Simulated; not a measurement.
# The vacancy V_Li (site 2) in Li3As (P6_3/mmc) at charge +1

One charge state (+1) of a vacancy in Li3As (P6_3/mmc), run in a cell of 72 host atoms with 1 Li taken out.

Method: plane-wave PAW DFT, PBEsol; relaxation and single points of a defect supercell at fixed charge in a uniform background.

## Step 1: Starting point

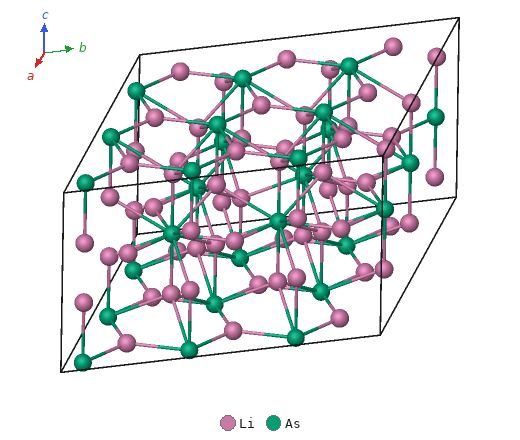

The starting structure, seen slightly off an axis (lithium pink, arsenic teal). Some periodic images of atoms are drawn too.

The cell holds 71 atoms: 53 Li and 18 As. Its edges and angles: a = 12.987 Å, b = 12.987 Å, c = 7.729 Å, α = 90.0°, β = 90.0°, γ = 120.0°. It derives from Li3As (space group P6_3/mmc). Nearest the centre at fractional (0.667, 0.667, 0.750): As48 at 2.50 Å, As40 at 2.50 Å, As71 at 2.50 Å, Li59 at 2.81 Å, Li62 at 2.81 Å, Li35 at 2.81 Å, Li38 at 2.81 Å, Li66 at 2.81 Å. The cell carries charge +1.

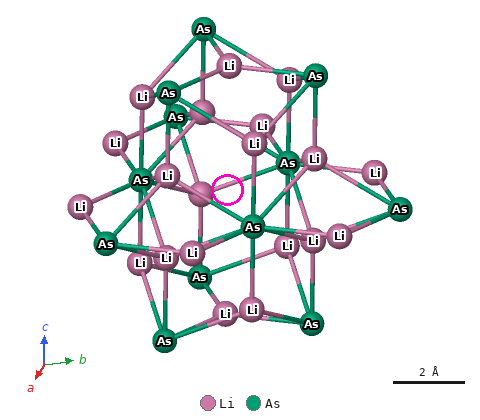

The atoms within 5 Å of the centre. A ring marks the centre wherever it is empty.

Coordinates:

```xyz
71
Lattice="12.9871 0.0000 0.0000 -6.4935 11.2472 0.0000 0.0000 0.0000 7.7292" Properties=species:S:1:pos:R:3 pbc="T T T"
Li    0.0000    0.0000    1.9323
Li    0.0000    0.0000    5.7969
Li    0.0000    2.4994    4.5188
Li    2.1645    1.2497    0.6542
Li    2.1645    1.2497    3.2104
Li    0.0000    2.4994    7.0750
As    0.0000    2.4994    1.9323
As    2.1645    1.2497    5.7969
Li   -2.1645    3.7491    1.9323
Li   -2.1645    3.7491    5.7969
Li   -2.1645    6.2484    4.5188
Li    0.0000    4.9987    0.6542
Li    0.0000    4.9987    3.2104
Li   -2.1645    6.2484    7.0750
As   -2.1645    6.2484    1.9323
As    0.0000    4.9987    5.7969
Li   -4.3290    7.4981    1.9323
Li   -4.3290    7.4981    5.7969
Li   -4.3290    9.9975    4.5188
Li   -2.1645    8.7478    0.6542
Li   -2.1645    8.7478    3.2104
Li   -4.3290    9.9975    7.0750
As   -4.3290    9.9975    1.9323
As   -2.1645    8.7478    5.7969
Li    4.3290    0.0000    1.9323
Li    4.3290    0.0000    5.7969
Li    4.3290    2.4994    4.5188
Li    6.4935    1.2497    0.6542
Li    6.4935    1.2497    3.2104
Li    4.3290    2.4994    7.0750
As    4.3290    2.4994    1.9323
As    6.4935    1.2497    5.7969
Li    2.1645    3.7491    1.9323
Li    2.1645    3.7491    5.7969
Li    2.1645    6.2484    4.5188
Li    4.3290    4.9987    0.6542
Li    4.3290    4.9987    3.2104
Li    2.1645    6.2484    7.0750
As    2.1645    6.2484    1.9323
As    4.3290    4.9987    5.7969
Li    0.0000    7.4981    1.9323
Li    0.0000    7.4981    5.7969
Li    0.0000    9.9975    4.5188
Li    2.1645    8.7478    0.6542
Li    2.1645    8.7478    3.2104
Li    0.0000    9.9975    7.0750
As    0.0000    9.9975    1.9323
As    2.1645    8.7478    5.7969
Li    8.6581    0.0000    1.9323
Li    8.6581    0.0000    5.7969
Li    8.6581    2.4994    4.5188
Li   10.8226    1.2497    0.6542
Li   10.8226    1.2497    3.2104
Li    8.6581    2.4994    7.0750
As    8.6581    2.4994    1.9323
As   10.8226    1.2497    5.7969
Li    6.4935    3.7491    1.9323
Li    6.4935    3.7491    5.7969
Li    6.4935    6.2484    4.5188
Li    8.6581    4.9987    0.6542
Li    8.6581    4.9987    3.2104
Li    6.4935    6.2484    7.0750
As    6.4935    6.2484    1.9323
As    8.6581    4.9987    5.7969
Li    4.3290    7.4981    1.9323
Li    4.3290    9.9975    4.5188
Li    6.4935    8.7478    0.6542
Li    6.4935    8.7478    3.2104
Li    4.3290    9.9975    7.0750
As    4.3290    9.9975    1.9323
As    6.4935    8.7478    5.7969
```

The host's dielectric constants go in as inputs: (7.53, 7.53, 7.64) for the electrons alone, (12.05, 12.05, 12.19) with the ions, computed on the host (DFPT, PBEsol).

The cell's shortest repeat is 7.7 Å.

## Step 2: Geometry, PBEsol

Each atom starts 0.03 Å or so off its site in a random direction: a symmetric start keeps its symmetry, and would miss off-centre moves and Jahn–Teller distortions. Forces are taken at the zone centre alone. The cell holds 1 electron fewer than the neutral one, with a uniform background that keeps it neutral on the whole.

A first try with fixed occupations did not converge (100 cycles in all, 33 s). This run has a Fermi–Dirac width of 0.01 eV.

qp1.relax_smeared/input.yaml reads:

```yaml
crystal:
  lattice:
    - [4.32903254, -3.0e-08, 0.0]
    - [-2.16451625, 3.74905217, 0.0]
    - [0.0, 0.0, 7.72919094]
  atoms:
    - { symbol: Li, position: [0.0, 0.0, 0.25] }
    - { symbol: Li, position: [0.0, 0.0, 0.75] }
    - { symbol: Li, position: [0.33333333, 0.66666667, 0.58463474] }
    - { symbol: Li, position: [0.66666667, 0.33333333, 0.08463474] }
    - { symbol: Li, position: [0.66666667, 0.33333333, 0.41536526] }
    - { symbol: Li, position: [0.33333333, 0.66666667, 0.91536526] }
    - { symbol: As, position: [0.33333333, 0.66666667, 0.25] }
    - { symbol: As, position: [0.66666667, 0.33333333, 0.75] }
  supercell: [3, 3, 1]
  defects: [{ vacancy: 65 }]
total_charge: 1
basis:
  ecutwfc: 420
  xc_grid: 2
hamiltonian:
  xc: pbesol
kpoints:
  mp_grid: { grid: [1, 1, 1] }
scf:
  occupations: { method: fermi_dirac, width: 0.01 }
  max_iter: 100
output:
  forces: true
  charged_corrections:
    epsilon: [7.53, 7.53, 7.64]
    static_epsilon: [12.05, 12.05, 12.19]
relax:
  f_tol: 0.03
  max_steps: 80
  random_displacement: { amplitude: 0.03, seed: 4925 }
checkpoint:
  write: "../qp1.relax_smeared.run"
  compress: false
  write_wavefunctions: true
  write_every: 100000
```

Run with:

```sh
dft run input.yaml --threads 4 --pin off --max-ram 6594MiB --backend cpu --events-out ev --progress --plain --runs-dir out
```

Numbers of over 12 decimals in the logs are rounded to 6 here.

Log:

```text
[... repeated set-up lines and file paths are left out, and long positions are rounded to six places ...]
Engine: dft, aarch64-unknown-linux-gnu
Pseudopotentials: kind: paw
Pseudopotential: Li, paw, valence charge 3, recommended cutoff 420 eV (normal), Li.paw
Pseudopotential: As, paw, valence charge 15, recommended cutoff 420 eV (normal), As.paw
Functional definition: PBEsol
  exchange = pbesol_x
  correlation = pbesol_c
Crystal: 71 atoms, lattice volume = 1128.987 Å³
Basis set: ecut = 420 eV, 22093 PW (Γ), exchange–correlation on 180×180×108 points (8 copies of the dense FFT grid, shifted against one another)
Bands: 285, of which v1, the nominal top of the filled ones, is band 214 counted from 1 (213 counted from 0)
Symmetry: 1 space group operations
k-points: 1
Non-local potential: Li, projectors of the file, l = 0: 3, l = 1: 2, l = 2: 1
Non-local potential: As, projectors of the file, l = 0: 2, l = 1: 2, l = 2: 3, l = 3: 1
PAW form: soft (Blöchl's): semilocal exchange-correlation on the pseudo side does not see the compensation charge
PAW frozen core: As, regenerated for the run's functional, and the local potential with it (the file was generated under x = pbe(κ = 0.804, μ = 0.219515), c = pbe(β = 0.066725))
PAW one-centre angular grid: Li, 110 points (default); XC on 64 Gauss nodes
PAW one-centre angular grid: As, 590 points (default); XC on 64 Gauss nodes
Initial density: superposition of atomic densities (neutral atoms scaled as one to the charged cell's electrons: chi_scale 0, normalization atom), corrected by the library's trained network
Initial wavefunctions: pseudopotential atomic-orbital guess
Functional: x = pbesol(κ = 0.804, μ = 0.123457), c = pbesol(β = 0.046)
SCF iter   1: F=—  HF=-97443.547138 eV  |F-HF|=—  |Δ(HF+E_count)|=         —  Δρ=5.19e-3  dr2=7.27e-1  ethr=1.77e-3  ⟨swp⟩=6.0  Hψ=1096  notcnv=0  defer=43
preconditioner: auto → Kerker (q_TF=auto, 2.321 Å⁻¹)  [metal: Δε(μ)=0.009 eV  Ē_g=8.217 eV  σ=0.010 eV  W_gap=0.21  n_scr=232 (ndim 8)  ℏωp=13.2 eV  f_vac=0.003  D(μ)=95.47/eV (n_scr^D=1142)]
SCF iter   2: F=—  HF=-97443.367538 eV  |F-HF|=—  |Δ(HF+E_count)|=   1.80e-1  Δρ=2.97e-3  dr2=2.79e-1  ethr=1.70e-4  ⟨swp⟩=2.0  Hψ=332  notcnv=0  defer=66
SCF iter   3: F=—  HF=-97443.287655 eV  |F-HF|=—  |Δ(HF+E_count)|=   7.99e-2  Δρ=1.20e-3  dr2=5.05e-2  ethr=6.51e-5  ⟨swp⟩=2.0  Hψ=277  notcnv=0  defer=66
SCF iter   4: F=—  HF=-97443.279479 eV  |F-HF|=—  |Δ(HF+E_count)|=   8.18e-3  Δρ=3.85e-4  dr2=1.12e-2  ethr=1.18e-5  ⟨swp⟩=5.0  Hψ=387  notcnv=0  defer=66
SCF iter   5: F=—  HF=-97443.278147 eV  |F-HF|=—  |Δ(HF+E_count)|=   1.33e-3  Δρ=2.19e-4  dr2=3.90e-3  ethr=2.63e-6  ⟨swp⟩=1.0  Hψ=285  notcnv=0  defer=66
SCF iter   6: F=—  HF=-97443.277669 eV  |F-HF|=—  |Δ(HF+E_count)|=   4.78e-4  Δρ=1.50e-4  dr2=1.36e-3  ethr=9.11e-7  ⟨swp⟩=2.0  Hψ=303  notcnv=0  defer=66
SCF iter   7: F=—  HF=-97443.277431 eV  |F-HF|=—  |Δ(HF+E_count)|=   2.39e-4  Δρ=5.49e-5  dr2=1.77e-4  ethr=3.17e-7  ⟨swp⟩=2.0  Hψ=300  notcnv=0  defer=66
SCF iter   8: F=—  HF=-97443.277408 eV  |F-HF|=—  |Δ(HF+E_count)|=   2.24e-5  Δρ=2.38e-5  dr2=4.47e-5  ethr=4.13e-8  ⟨swp⟩=2.0  Hψ=271  notcnv=0  defer=66
SCF iter   9: F=-97443.277390 eV  HF=-97443.277403 eV  |F-HF|=1.34e-5  |Δ(HF+E_count)|=   5.26e-6  Δρ=2.30e-5  dr2=1.56e-5  ethr=5.26e-9  ⟨swp⟩=4.0  Hψ=667  notcnv=0
SCF 1 converged in 9 iterations: F = -97443.277390 eV  dr2 = 1.56e-5
  greatest PAW one-centre occupation: 1.000 electrons in one spin orbital (limit 2), on the Li atom at site 32 (counted from 0), in its partial waves of l = 0
relax step   1: F+E_penalty+E_count = -97443.27738953 eV  Δ(F+E_penalty+E_count) = +0.000e0 eV  max|allowed force component| = 3.241e-1 eV/Å  Δτ_max = 0.0000 Å  (9 SCF iters, dr2 threshold 2.25e-5 eV, accepted)
[... the SCF cycles and remarks between the steps are left out from here to the last step ...]
relax step   2: F+E_penalty+E_count = -97443.52459523 eV  Δ(F+E_penalty+E_count) = -2.472e-1 eV  max|allowed force component| = 1.138e-1 eV/Å  Δτ_max = 0.1945 Å  (10 SCF iters, dr2 threshold 6.56e-6 eV, accepted)
relax step   3: F+E_penalty+E_count = -97443.58555210 eV  Δ(F+E_penalty+E_count) = -6.096e-2 eV  max|allowed force component| = 4.069e-2 eV/Å  Δτ_max = 0.0818 Å  (11 SCF iters, accepted)
SCF iter   1: F=—  HF=-97443.591739 eV  |F-HF|=—  |Δ(HF+E_count)|=         —  Δρ=8.72e-4  dr2=1.21e-2  ethr=1.48e-5  ⟨swp⟩=5.0  Hψ=675  notcnv=0  defer=62
SCF iter   2: F=—  HF=-97443.590184 eV  |F-HF|=—  |Δ(HF+E_count)|=   1.55e-3  Δρ=5.07e-4  dr2=5.73e-3  ethr=2.82e-6  ⟨swp⟩=1.0  Hψ=328  notcnv=0  defer=63
SCF iter   3: F=—  HF=-97443.588681 eV  |F-HF|=—  |Δ(HF+E_count)|=   1.50e-3  Δρ=1.18e-4  dr2=2.25e-4  ethr=1.34e-6  ⟨swp⟩=2.0  Hψ=283  notcnv=0  defer=63
SCF iter   4: F=—  HF=-97443.588655 eV  |F-HF|=—  |Δ(HF+E_count)|=   2.57e-5  Δρ=6.05e-5  dr2=6.52e-5  ethr=5.26e-8  ⟨swp⟩=2.0  Hψ=369  notcnv=0  defer=63
SCF iter   5: F=—  HF=-97443.588768 eV  |F-HF|=—  |Δ(HF+E_count)|=   1.13e-4  Δρ=1.73e-5  dr2=7.81e-6  ethr=1.52e-8  ⟨swp⟩=2.0  Hψ=368  notcnv=0  defer=63
SCF iter   6: F=—  HF=-97443.588769 eV  |F-HF|=—  |Δ(HF+E_count)|=   2.68e-7  Δρ=6.34e-6  dr2=1.19e-6  ethr=1.82e-9  ⟨swp⟩=2.0  Hψ=384  notcnv=0  defer=63
SCF iter   7: F=—  HF=-97443.588768 eV  |F-HF|=—  |Δ(HF+E_count)|=   3.70e-7  Δρ=3.25e-6  dr2=3.86e-7  ethr=2.79e-10  ⟨swp⟩=2.0  Hψ=384  notcnv=0  defer=63
SCF iter   8: F=—  HF=-97443.588768 eV  |F-HF|=—  |Δ(HF+E_count)|=   1.06e-8  Δρ=1.63e-6  dr2=1.24e-7  ethr=9.02e-11  ⟨swp⟩=2.0  Hψ=382  notcnv=0  defer=63
SCF iter   9: F=-97443.588768 eV  HF=-97443.588768 eV  |F-HF|=3.82e-8  |Δ(HF+E_count)|=   2.02e-9  Δρ=1.11e-6  dr2=4.58e-8  ethr=2.34e-11  ⟨swp⟩=3.0  Hψ=666  notcnv=0
SCF 4 converged in 9 iterations: F = -97443.588768 eV  dr2 = 4.58e-8
relax step   4: F+E_penalty+E_count = -97443.58876829 eV  Δ(F+E_penalty+E_count) = -3.216e-3 eV  max|allowed force component| = 4.746e-3 eV/Å  Δτ_max = 0.0148 Å  (9 SCF iters, accepted)
NSCF: frozen V_eff on 1 k-points
the search or the solves at the SCF's close seem to have found levels that the self-consistency loop had missed (the run counts 1). By its estimate they hold under 1e-12 electrons; where the run keeps them, the occupations were computed again with them
SCF converged after 9 iterations
Free energy (F): -97443.588768 eV
Harris-Foulkes:  -97443.588768 eV  (|F-HF|=3.82e-8)
Internal energy: -97443.561048 eV  (E = F + TS)
E sigma→0 (E₀):  -97443.574908 eV
Entropy (-TS):   -0.027720 eV (-0.390 meV/atom)
Fermi energy:    4.459632 eV
--- Per-component energies (eV) ---
  E_band       = -9537.754591
  E_kinetic    = 3050.590761
  E_local      = -44931.968605  (includes V_loc(G=0)·N_el)
  E_nonlocal   = -13777.741577
  E_hartree    = 22387.228063
  E_xc         = -1987.263167
  E_vxc        = -2168.957134  (∫ρ·V_xc dr)
  E_paw        = -33327.323163  (= ΣΔE_a)
  E_vpaw       = 3515.863046  (= ΣTr[D̂ρ^β])
  E_aug_tail   = 0.000976  (compensation charges beyond the density's cutoff)
  E_ewald      = -28874.480051
  E_core_change = 17.395716  (= ΣΔE_core)
  E_smearing   = -0.027720  (= −TS)
  E_closure    = 0.000000  (closes the sum)
  E_deformation_potential = 13.078506  (in the stress; not in F)
  Σ components = -97443.588768   (vs F -97443.588768, Δ=0.00e0)
--- Forces (eV/Å), atoms counted from 1 ---
  atom   1  Li     0.00009797    -0.00001069    -0.00112810
  atom   2  Li    -0.00158367     0.00019129    -0.00039127
  [... 32 atoms left out ...]
  atom  35  Li     0.00010413     0.00056115     0.00117428
  [... 2 atoms left out ...]
  atom  38  Li     0.00022586     0.00016132    -0.00109472
  [... 1 atom left out ...]
  atom  40  As     0.00026343    -0.00001956    -0.00016651
  [... 3 atoms left out ...]
  atom  44  Li    -0.00217925     0.00195062    -0.00029850
  [... 3 atoms left out ...]
  atom  48  As     0.00108221     0.00008318    -0.00052415
  [... 10 atoms left out ...]
  atom  59  Li     0.00006802     0.00063409     0.00121024
  [... 2 atoms left out ...]
  atom  62  Li     0.00109944    -0.00012898    -0.00045641
  [... 3 atoms left out ...]
  atom  66  Li    -0.00153342    -0.00047944     0.00104242
  [... 2 atoms left out ...]
  atom  69  Li    -0.00000209     0.00021071    -0.00078898
  [... 1 atom left out ...]
  atom  71  As     0.00086598    -0.00088991     0.00002631
  max |Σ_I F_I| component: 3.11e-5 eV/Å
--- Charged-cell corrections in eV (Makov–Payne, q = +1.000 e, ε = [12.050, 12.050, 12.190]) ---
  F (periodic)     = -97443.588768  (uncorrected; the corrections below are reported, never added to it)
  E_corr1          = +0.152154  (monopole, q²α_M/2ε̄L, of the cell on which ε is isotropic)
  F Makov-Payne    = -97443.436614  (F + E_corr1; no measured alignment; for a localised charge, not one spread in a band: unchecked)
  no potential alignment in this run, which stands beside a crystal: run the host's input off dft write-host-input, and read the two finished runs by dft place-levels (neither reads a slab, a wire or a sheet, whose cell leaves a vacuum)
--- Band table (eV) ---
  k-point 0: bands = ["-40.7721", "-40.7696", "-40.7696", "-40.7502", [... 277 left out ...] "10.9920", "11.0166", "11.0179", "11.0504"]
--- Relaxed structure (4 steps of the walk, 4 accepted, 0 SCFs on fresh bases) ---
  F+E_penalty+E_count = -97443.58876829 eV   max|allowed force component| = 4.746e-3 eV/Å
  atoms:
    - { symbol: Li, position: [0.000297, 2.761779844994595e-5, 0.248008] }
    - { symbol: Li, position: [-0.002683, -0.000343, 0.748675] }
    [... 32 atoms left out ...]
    - { symbol: Li, position: [0.467578, 0.566629, 0.586868] }
    [... 2 atoms left out ...]
    - { symbol: Li, position: [0.465663, 0.566440, 0.912623] }
    [... 1 atom left out ...]
    - { symbol: As, position: [0.553973, 0.441221, 0.749707] }
    [... 3 atoms left out ...]
    - { symbol: Li, position: [0.554013, 0.780285, 0.084171] }
    [... 3 atoms left out ...]
    - { symbol: As, position: [0.553969, 0.779221, 0.749797] }
    [... 10 atoms left out ...]
    - { symbol: Li, position: [0.767254, 0.566661, 0.586717] }
    [... 2 atoms left out ...]
    - { symbol: Li, position: [0.765880, 0.566645, 0.912368] }
    [... 3 atoms left out ...]
    - { symbol: Li, position: [0.766338, 0.866546, 0.586912] }
    [... 2 atoms left out ...]
    - { symbol: Li, position: [0.767011, 0.866535, 0.912640] }
    [... 1 atom left out ...]
    - { symbol: As, position: [0.891991, 0.779292, 0.749723] }
```

Wall time 29 s (4 threads of Arm Neoverse V2, shared host); peak memory 1.3 GiB; 1.9 min of CPU time.

Relaxation path:

| step | energy less that of the first step (eV) | largest force component (eV/Å) |
| --- | --- | --- |
| 1 | 0.0000 | 0.3241 |
| 2 | -0.2472 | 0.1138 |
| 3 | -0.3082 | 0.0407 |
| 4 | -0.3114 | 0.0047 |

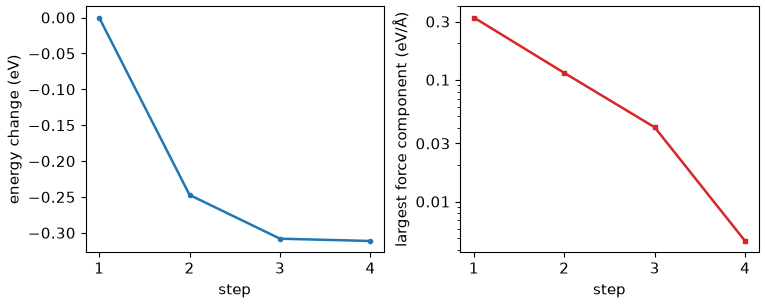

Energy and largest force along the relaxation.

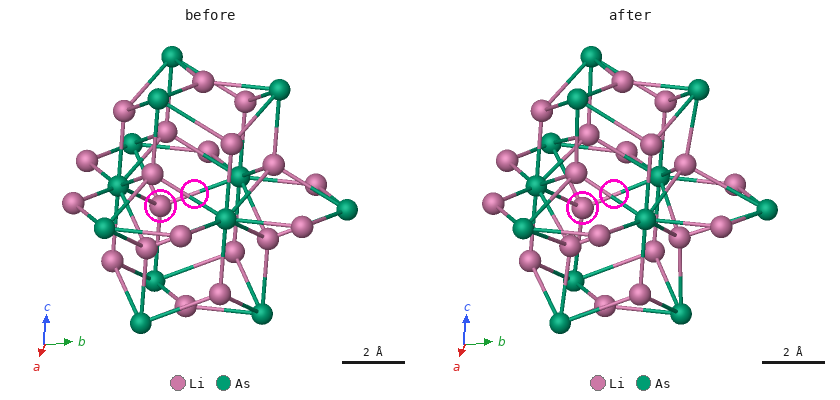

Before and after: the atoms that start within 5 Å of the centre. Li35, which moves most, is ringed if it is among them. A ring with no atom in it marks the empty centre.

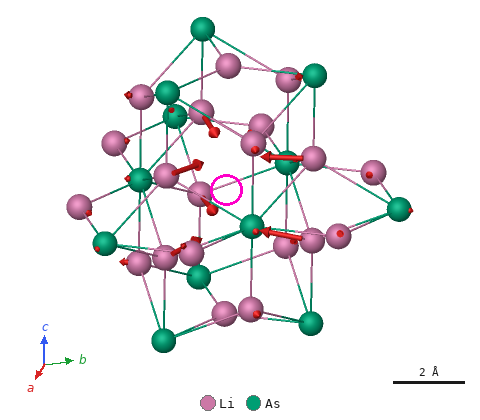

Displacements in the relaxation from the typed sites near the centre, exaggerated, the mean shift taken out; the longest in the cell stands for 0.26 Å. A ring marks the centre wherever it is empty.

The atoms that moved most (Å, from the sites as typed, ahead of the random displacement, the mean shift of all atoms taken out):

| atom | dx | dy | dz | length |
| --- | --- | --- | --- | --- |
| Li35 | 0.228 | 0.126 | 0.019 | 0.261 |
| Li62 | -0.227 | 0.126 | -0.021 | 0.260 |
| Li69 | 0.005 | -0.250 | -0.019 | 0.251 |
| Li66 | -0.004 | -0.250 | 0.020 | 0.251 |
| Li59 | -0.209 | 0.126 | 0.018 | 0.245 |
| Li38 | 0.204 | 0.123 | -0.019 | 0.239 |
| Li13 | 0.066 | 0.046 | 0.024 | 0.084 |
| Li60 | -0.063 | 0.047 | -0.025 | 0.082 |

The largest force component ends at 0.0047 eV/Å, within the tolerance of 0.03 eV/Å. The energy fell by 0.31 eV, counted from the randomly displaced start.

The atoms nearest to the centre after the run:

| atom | distance (Å) |
| --- | --- |
| As48 | 2.533 |
| As71 | 2.534 |
| As40 | 2.536 |
| Li62 | 2.568 |
| Li35 | 2.570 |
| Li69 | 2.576 |
| Li66 | 2.577 |
| Li59 | 2.585 |
| Li38 | 2.587 |

(Continued in part 2 of 2.)

[Logs are printed without paths, hosts, clocks, repeated set-up lines and the standing remarks that a program may print on its own settings, such as how far it seeks lower states.]

[Hosts, paths, dates, database ids (printed as entryN), source tags and the programs' standing remarks are cut or masked in the printed files.]

[A defect's name tells the site on which it was built; relaxed atoms can leave that site.]

[For some hosts the program warned that the k-mesh of the response run may be too coarse for force constants and the static dielectric constant; such warnings are not shown here.]
